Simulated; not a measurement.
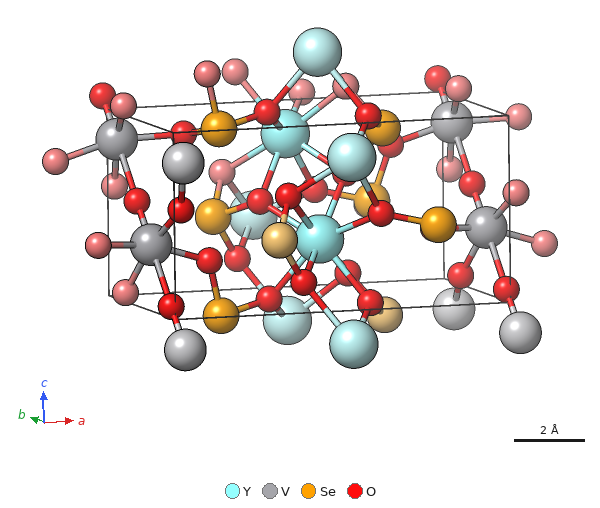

**Figure 1.** The starting structure (ball-and-stick view of the cell of the calculation, seen slightly off an axis; neighbours outside the cell are drawn fainter).

Run report: YVSe$_{2}$O$_{8}$, geometry relaxation (part 1 of 3)

YVSe$_{2}$O$_{8}$ (Aem2, 24 atoms in the cell), computed with DFT, PBE, plane-wave PAW, default files, scalar-relativistic, no spin polarisation.

It belongs to a series of runs on one base structure; here: volume scaled by 0.99, ions relaxed.

Log
```
Warning: output.stress: scf.convergence.dr2_threshold = 1e-7 eV (the SCF's general default) is looser than the 2.4e-9 eV advised for a printed stress (1e-10 eV for each atom of the cell: 24). What an SCF threshold leaves in a stress goes as its square root, and in the free energy as the threshold itself, and one threshold admits the most on a small cell: of the crystals measured, under no hybrid functional and no lock of the moments, on runs that ended without the residual-converged pass, on stresses that held no estimate of that error, the worst erred by over 100 MPa in a component at 1e-7 eV an atom and by under 5 at 1e-10. Every solve of this run answers to scf.convergence.dr2_threshold, and the tensor of one is reported: a single SCF on the reported geometry and on this run's grids (its basis.xc_grid and basis.ecutrho_ratio typed), with scf.convergence.dr2_threshold at 2.4e-9 eV or tighter, prints it and tightens no other solve. Else set scf.convergence.dr2_threshold to 2.4e-9 eV or tighter. The threshold is an SCF's pass mark: one that does not reach it within its budget of iterations ends unconverged, or closes short of it on a stop that the run arms, and scf.convergence.dr2_threshold's page says what that costs each kind of run
Y: output.efg is read without spin–orbit coupling, which moves field gradients at and beside such atoms by some per cent and up to a factor of two; PAW files take it under magnetization.noncollinear and magnetization.spin_orbit
Engine: dft, aarch64-unknown-linux-gnu
Pseudopotentials: kind: paw
Pseudopotential: Y, paw, valence charge 11, recommended cutoff 420 eV (normal), Y.paw
Pseudopotential: V, paw, valence charge 13, recommended cutoff 420 eV (normal), V.paw
Pseudopotential: Se, paw, valence charge 16, recommended cutoff 420 eV (normal), Se.paw
Pseudopotential: O, paw, valence charge 6, recommended cutoff 420 eV (normal), O.paw
Functional definition: PBE
  parameter kappa = 0.804
  parameter beta = 0.06672455060314922
  exchange = pbe_x(kappa = kappa, mu = beta*pi^2/3)
  correlation = pbe_c(beta = beta)
Crystal: 24 atoms, lattice volume = 306.226 Å³
Basis set: ecut = 420 eV, 5983 PW (Γ), exchange–correlation on 144×80×80 points (8 copies of the dense FFT grid, shifted against one another)
Bands: 128, of which v1, the nominal top of the filled ones, is band 104 counted from 1 (103 counted from 0)
Symmetry: 4 space group operations
Space group: Aem2 (ITA 39), of the structure as read, at distance tolerance 6.7e-5 Å
k-points: 14 of 32 (time reversal used)
Non-local potential: Y, projectors of the file, l = 0: 3, l = 1: 2, l = 2: 2, l = 3: 1
Non-local potential: V, projectors of the file, l = 0: 3, l = 1: 2, l = 2: 3, l = 3: 1
Non-local potential: Se, projectors of the file, l = 0: 2, l = 1: 2, l = 2: 3, l = 3: 1
Non-local potential: O, projectors of the file, l = 0: 2, l = 1: 2, l = 2: 1
PAW form: soft (Blöchl's): semilocal exchange-correlation on the pseudo side does not see the compensation charge
PAW one-centre angular grid: Y, 590 points (default); XC on 64 Gauss nodes
PAW one-centre angular grid: V, 590 points (default); XC on 64 Gauss nodes
PAW one-centre angular grid: Se, 590 points (default); XC on 64 Gauss nodes
PAW one-centre angular grid: O, 110 points (default); XC on 64 Gauss nodes
Initial density: superposition of atomic densities (neutral atoms: chi_scale 0, normalization atom), corrected by the library's trained network
Initial wavefunctions: pseudopotential atomic-orbital guess
Functional: x = pbe(κ = 0.804, μ = 0.2195149727645171), c = pbe(β = 0.06672455060314922)
SCF iter   1: F=—  HF=-44481.614201 eV  |F-HF|=—  |Δ(HF+E_count)|=         —  Δρ=9.88e-3  dr2=5.28e-1  ethr=1.77e-3  ⟨swp⟩=5.6  Hψ=6395  notcnv=0  defer=14
preconditioner: auto → Resta (q_TF=auto, 2.558 Å⁻¹)  ε∞=5.1  [insulator: Δε(μ)=1.189 eV  Ē_g=12.793 eV  σ=0.020 eV  W_gap=1.00  n_scr=80 (ndim 8)  ℏωp=25.8 eV  f_vac=0.065  D(μ)=0.00/eV (n_scr^D=0)  ε∞_Penn≈5.1]
SCF iter   2: F=—  HF=-44481.595573 eV  |F-HF|=—  |Δ(HF+E_count)|=   1.86e-2  Δρ=1.30e-2  dr2=5.27e-1  ethr=2.54e-4  ⟨swp⟩=2.0  Hψ=3274  notcnv=0  defer=254
SCF iter   3: F=—  HF=-44481.541286 eV  |F-HF|=—  |Δ(HF+E_count)|=   5.43e-2  Δρ=3.24e-3  dr2=5.58e-2  ethr=2.53e-4  ⟨swp⟩=2.0  Hψ=2237  notcnv=0  defer=254
SCF iter   4: F=—  HF=-44481.531539 eV  |F-HF|=—  |Δ(HF+E_count)|=   9.75e-3  Δρ=1.62e-3  dr2=1.36e-2  ethr=2.68e-5  ⟨swp⟩=2.0  Hψ=2288  notcnv=0  defer=254
SCF iter   5: F=—  HF=-44481.528752 eV  |F-HF|=—  |Δ(HF+E_count)|=   2.79e-3  Δρ=8.21e-4  dr2=2.63e-3  ethr=6.53e-6  ⟨swp⟩=2.1  Hψ=2418  notcnv=0  defer=248
SCF iter   6: F=—  HF=-44481.528252 eV  |F-HF|=—  |Δ(HF+E_count)|=   5.00e-4  Δρ=3.71e-4  dr2=4.23e-4  ethr=1.26e-6  ⟨swp⟩=2.0  Hψ=2756  notcnv=0  defer=248
SCF iter   7: F=—  HF=-44481.528240 eV  |F-HF|=—  |Δ(HF+E_count)|=   1.23e-5  Δρ=1.57e-4  dr2=6.44e-5  ethr=2.03e-7  ⟨swp⟩=2.0  Hψ=2253  notcnv=0  defer=248
SCF iter   8: F=—  HF=-44481.528257 eV  |F-HF|=—  |Δ(HF+E_count)|=   1.68e-5  Δρ=5.82e-5  dr2=1.02e-5  ethr=3.10e-8  ⟨swp⟩=2.0  Hψ=2371  notcnv=0  defer=248
SCF iter   9: F=-44481.528259 eV  HF=-44481.528260 eV  |F-HF|=1.18e-6  |Δ(HF+E_count)|=   3.47e-6  Δρ=3.24e-5  dr2=2.75e-6  ethr=4.81e-9  ⟨swp⟩=9.0  Hψ=13265  notcnv=0
SCF 1 converged in 9 iterations: F = -44481.528259 eV  dr2 = 2.75e-6
  greatest PAW one-centre occupation: 1.000 electrons in one spin orbital (limit 2), on the Se atom at site 6 (counted from 0), in its partial waves of l = 2
relax step   1: F+E_penalty+E_count = -44481.52825889 eV  Δ(F+E_penalty+E_count) = +0.000e0 eV  max|allowed force component| = 2.530e-1 eV/Å  Δτ_max = 0.0000 Å  (9 SCF iters, dr2 threshold 1.00e-5 eV, accepted)
Initial density: handed on by an earlier stage of this run
Initial wavefunctions: those handed on with the density
iter 1 solved again at ethr=3.63e-6 eV; its pass at ethr=3.10e-3 eV (dr2=7.55e-3 eV) is discarded
SCF iter   1: F=—  HF=-44481.534684 eV  |F-HF|=—  |Δ(HF+E_count)|=         —  Δρ=2.38e-3  dr2=7.56e-3  ethr=3.63e-6  ⟨swp⟩=2.0  Hψ=4590  notcnv=0  defer=249
preconditioner: auto → Resta (q_TF=auto, 2.558 Å⁻¹)  ε∞=5.2  [insulator: Δε(μ)=1.041 eV  Ē_g=12.650 eV  σ=0.020 eV  W_gap=1.00  n_scr=80 (ndim 8)  ℏωp=25.8 eV  f_vac=0.062  D(μ)=0.00/eV (n_scr^D=0)  ε∞_Penn≈5.2]
SCF iter   2: F=—  HF=-44481.534169 eV  |F-HF|=—  |Δ(HF+E_count)|=   5.14e-4  Δρ=1.47e-3  dr2=3.81e-3  ethr=3.63e-6  ⟨swp⟩=2.0  Hψ=2414  notcnv=0  defer=249
SCF iter   3: F=—  HF=-44481.534129 eV  |F-HF|=—  |Δ(HF+E_count)|=   4.05e-5  Δρ=1.19e-3  dr2=4.09e-3  ethr=1.83e-6  ⟨swp⟩=2.0  Hψ=2750  notcnv=0  defer=249
SCF iter   4: F=—  HF=-44481.533807 eV  |F-HF|=—  |Δ(HF+E_count)|=   3.22e-4  Δρ=5.39e-4  dr2=9.31e-4  ethr=1.83e-6  ⟨swp⟩=2.0  Hψ=2308  notcnv=0  defer=249
SCF iter   5: F=—  HF=-44481.533696 eV  |F-HF|=—  |Δ(HF+E_count)|=   1.10e-4  Δρ=1.19e-4  dr2=3.33e-5  ethr=4.48e-7  ⟨swp⟩=2.0  Hψ=2194  notcnv=0  defer=249
SCF iter   6: F=—  HF=-44481.533700 eV  |F-HF|=—  |Δ(HF+E_count)|=   3.55e-6  Δρ=6.77e-5  dr2=1.11e-5  ethr=1.60e-8  ⟨swp⟩=2.0  Hψ=2215  notcnv=0  defer=249
SCF iter   7: F=-44481.533701 eV  HF=-44481.533701 eV  |F-HF|=4.15e-7  |Δ(HF+E_count)|=   1.07e-6  Δρ=1.78e-5  dr2=7.68e-7  ethr=1.92e-9  ⟨swp⟩=8.4  Hψ=13196  notcnv=0
SCF 2 converged in 7 iterations: F = -44481.533701 eV  dr2 = 7.68e-7
[... from here on the iterations of each SCF are left out, up to the last one ...]
relax step   2: F+E_penalty+E_count = -44481.53370148 eV  Δ(F+E_penalty+E_count) = -5.443e-3 eV  max|allowed force component| = 1.344e-1 eV/Å  Δτ_max = 0.0168 Å  (7 SCF iters, dr2 threshold 4.00e-6 eV, accepted)
preconditioner: auto → Resta (q_TF=auto, 2.558 Å⁻¹)  ε∞=5.2  [insulator: Δε(μ)=1.029 eV  Ē_g=12.627 eV  σ=0.020 eV  W_gap=1.00  n_scr=80 (ndim 8)  ℏωp=25.8 eV  f_vac=0.062  D(μ)=0.00/eV (n_scr^D=0)  ε∞_Penn≈5.2]
SCF 3 converged in 7 iterations: F = -44481.536107 eV  dr2 = 4.81e-7
relax step   3: F+E_penalty+E_count = -44481.53610707 eV  Δ(F+E_penalty+E_count) = -2.406e-3 eV  max|allowed force component| = 7.059e-2 eV/Å  Δτ_max = 0.0094 Å  (7 SCF iters, dr2 threshold 1.13e-6 eV, accepted)
preconditioner: auto → Resta (q_TF=auto, 2.558 Å⁻¹)  ε∞=5.2  [insulator: Δε(μ)=1.031 eV  Ē_g=12.625 eV  σ=0.020 eV  W_gap=1.00  n_scr=80 (ndim 8)  ℏωp=25.8 eV  f_vac=0.062  D(μ)=0.00/eV (n_scr^D=0)  ε∞_Penn≈5.2]
SCF 4 converged in 7 iterations: F = -44481.536348 eV  dr2 = 1.10e-7
relax step   4: F+E_penalty+E_count = -44481.53634812 eV  Δ(F+E_penalty+E_count) = -2.410e-4 eV  max|allowed force component| = 2.887e-2 eV/Å  Δτ_max = 0.0054 Å  (7 SCF iters, dr2 threshold 1.38e-6 eV, accepted)
SCF iter   1: F=—  HF=-44481.536535 eV  |F-HF|=—  |Δ(HF+E_count)|=         —  Δρ=5.60e-4  dr2=4.15e-4  ethr=2.15e-6  ⟨swp⟩=2.0  Hψ=3390  notcnv=0  defer=250
preconditioner: auto → Resta (q_TF=auto, 2.558 Å⁻¹)  ε∞=5.2  [insulator: Δε(μ)=1.023 eV  Ē_g=12.623 eV  σ=0.020 eV  W_gap=1.00  n_scr=80 (ndim 8)  ℏωp=25.8 eV  f_vac=0.062  D(μ)=0.00/eV (n_scr^D=0)  ε∞_Penn≈5.2]
SCF iter   2: F=—  HF=-44481.536507 eV  |F-HF|=—  |Δ(HF+E_count)|=   2.74e-5  Δρ=3.48e-4  dr2=2.17e-4  ethr=2.00e-7  ⟨swp⟩=2.0  Hψ=2851  notcnv=0  defer=250
SCF iter   3: F=—  HF=-44481.536494 eV  |F-HF|=—  |Δ(HF+E_count)|=   1.33e-5  Δρ=2.53e-4  dr2=1.64e-4  ethr=1.04e-7  ⟨swp⟩=2.2  Hψ=2495  notcnv=0  defer=250
SCF iter   4: F=—  HF=-44481.536488 eV  |F-HF|=—  |Δ(HF+E_count)|=   5.88e-6  Δρ=1.06e-4  dr2=3.02e-5  ethr=7.90e-8  ⟨swp⟩=2.0  Hψ=2262  notcnv=0  defer=250
SCF iter   5: F=—  HF=-44481.536439 eV  |F-HF|=—  |Δ(HF+E_count)|=   4.95e-5  Δρ=2.40e-5  dr2=1.40e-6  ethr=1.45e-8  ⟨swp⟩=2.0  Hψ=2294  notcnv=0  defer=250
SCF iter   6: F=—  HF=-44481.536439 eV  |F-HF|=—  |Δ(HF+E_count)|=   9.37e-8  Δρ=1.32e-5  dr2=3.98e-7  ethr=6.75e-10  ⟨swp⟩=2.0  Hψ=2210  notcnv=0  defer=250
SCF iter   7: F=-44481.536439 eV  HF=-44481.536439 eV  |F-HF|=1.61e-8  |Δ(HF+E_count)|=   5.45e-8  Δρ=3.72e-6  dr2=3.52e-8  ethr=4.81e-11  ⟨swp⟩=5.6  Hψ=10188  notcnv=0
SCF 5 converged in 7 iterations: F = -44481.536439 eV  dr2 = 3.52e-8
relax step   5: F+E_penalty+E_count = -44481.53643895 eV  Δ(F+E_penalty+E_count) = -9.083e-5 eV  max|allowed force component| = 1.050e-2 eV/Å  Δτ_max = 0.0030 Å  (7 SCF iters, accepted)
```

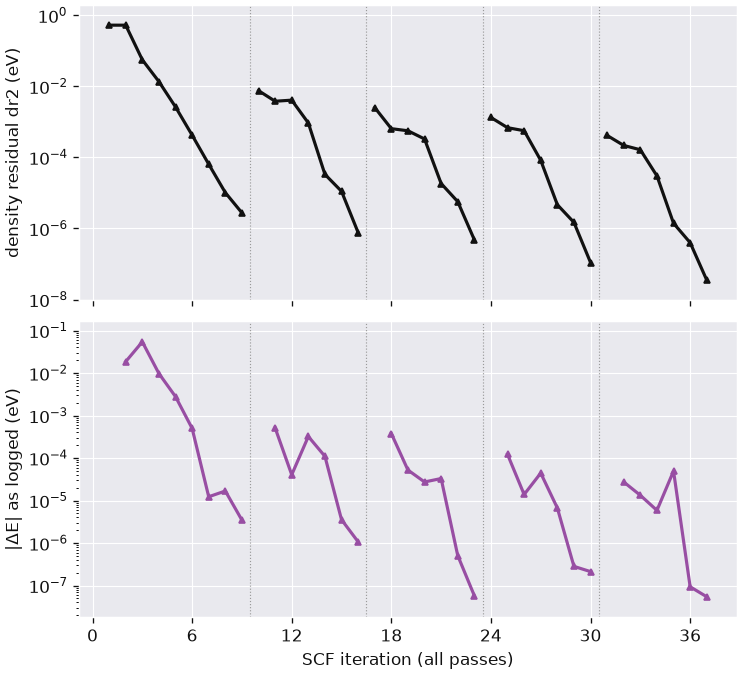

**Figure 2.** Convergence of the self-consistent field: density residual dr2 and size of the energy change against the SCF iteration. The dotted lines part the SCF passes of the relaxation: geometry steps, rejected trials and re-solves on a re-selected basis. The 5 passes take 7 to 9 iterations each, 37 in all.

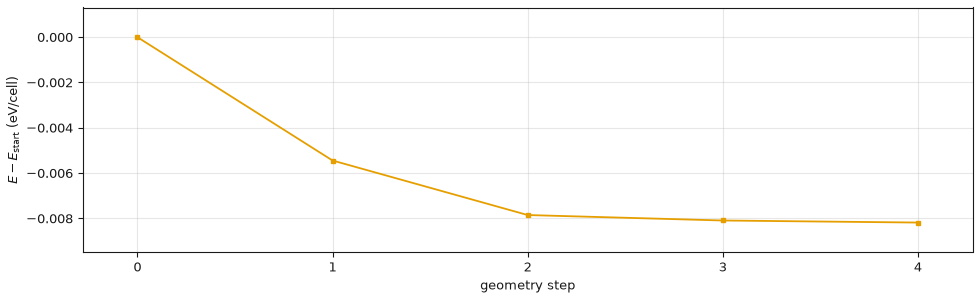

**Figure 3.** Progress of the relaxation, step by step (the first geometry is step 0 here and step 1 in the log). The largest moves, 0.013 Å, are those of Se7 and Se8. By element the largest moves are Se 0.013 Å, O 0.011 Å, V 0.004 Å, Y 0.002 Å. The lattice vectors keep their values. Among the contacts that change: V3–O14 2.292 → 2.286 Å, V3–O13 1.612 → 1.618 Å, Y1–O19 2.368 → 2.375 Å, Se5–O12 1.753 → 1.759 Å. The space group stays Aem2 (No. 39). The energy falls by 8.2 meV per cell of the calculation in 4 geometry steps. The largest force component goes from 0.25 to 0.011 eV/Å. (Atoms are counted from 1 in the order of the input.)

```
NSCF: frozen V_eff on 14 k-points
the band table was solved once a step of the walk had ended and its energy, with any forces and stress, was formed, with the checks that follow a solve (7577 applications of the Hamiltonian). They found nothing against the state; the energy, forces and stress were not computed again (output.eigenvalues in the input reference)
SCF converged after 7 iterations
Free energy (F): -44481.536439 eV
Harris-Foulkes:  -44481.536439 eV  (|F-HF|=1.61e-8)
Internal energy: -44481.536439 eV  (E = F + TS)
E sigma→0 (E₀):  -44481.536439 eV
Fermi energy:    8.183974 eV
--- Per-component energies (eV) ---
  E_band       = -2532.875374
  E_kinetic    = 4543.380084
  E_local      = -19905.999563  (includes V_loc(G=0)·N_el)
  E_nonlocal   = -1589.250150
  E_hartree    = 8628.965387
  E_xc         = -2199.906356
  E_vxc        = -2621.475693  (∫ρ·V_xc dr)
  E_paw        = -18059.966441  (= ΣΔE_a)
  E_vpaw       = -217.495063  (= ΣTr[D̂ρ^β])
  E_aug_tail   = 0.036609  (compensation charges beyond the density's cutoff)
  E_ewald      = -15898.796009
  E_smearing   = -0.000000  (= −TS)
  E_closure    = 0.000000  (closes the sum)
  Σ components = -44481.536439   (vs F -44481.536439, Δ=0.00e0)
--- Forces (eV/Å), atoms counted from 1 ---
  atom   1  Y      0.00000000     0.00000000     0.00054588
  atom   2  Y      0.00000000     0.00000000     0.00054588
  atom   3  V      0.00000000     0.00000000    -0.01050584
  atom   4  V      0.00000000     0.00000000    -0.01050584
  atom   5  Se     0.00020348     0.00000000     0.00013975
  atom   6  Se    -0.00020348     0.00000000     0.00013975
  atom   7  Se     0.00606647     0.00000000     0.00030263
  atom   8  Se    -0.00606647     0.00000000     0.00030263
  atom   9  O      0.00132844    -0.00007230     0.00170118
  atom  10  O     -0.00132844     0.00007230     0.00170118
  atom  11  O     -0.00132844    -0.00007230     0.00170118
  atom  12  O      0.00132844     0.00007230     0.00170118
  atom  13  O      0.00000000     0.00000000     0.00445752
  atom  14  O      0.00000000     0.00000000     0.00445752
  atom  15  O     -0.00024954     0.00000000     0.00324539
  atom  16  O      0.00024954     0.00000000     0.00324539
  atom  17  O     -0.00489524     0.00000000    -0.00171049
  atom  18  O      0.00489524     0.00000000    -0.00171049
  atom  19  O     -0.00178050     0.00000000    -0.00027472
  atom  20  O      0.00178050     0.00000000    -0.00027472
  atom  21  O     -0.00245956     0.00068050     0.00016330
  atom  22  O      0.00245956    -0.00068050     0.00016330
  atom  23  O      0.00245956     0.00068050     0.00016330
  atom  24  O     -0.00245956    -0.00068050     0.00016330
  max |Σ_I F_I| component: 1.42e-4 eV/Å
--- Stress (GPa, compression-positive) ---
        3.128607       0.000000       0.000000
        0.000000      -3.242633       0.000000
        0.000000       0.000000       4.145897
  P = ⅓ Tr σ = 1.3440 GPa (13.440 kbar)
```

The run behind this (24 atoms in its input) needed 64 s (wall time) on 4 threads of Arm Neoverse V2. Command: `dft run input.yaml --threads 4 --pin off --max-ram 8192MiB --backend cpu --events-out ev --progress --plain --runs-dir out`. The host was shared, so the time is rough. The program was a development build.
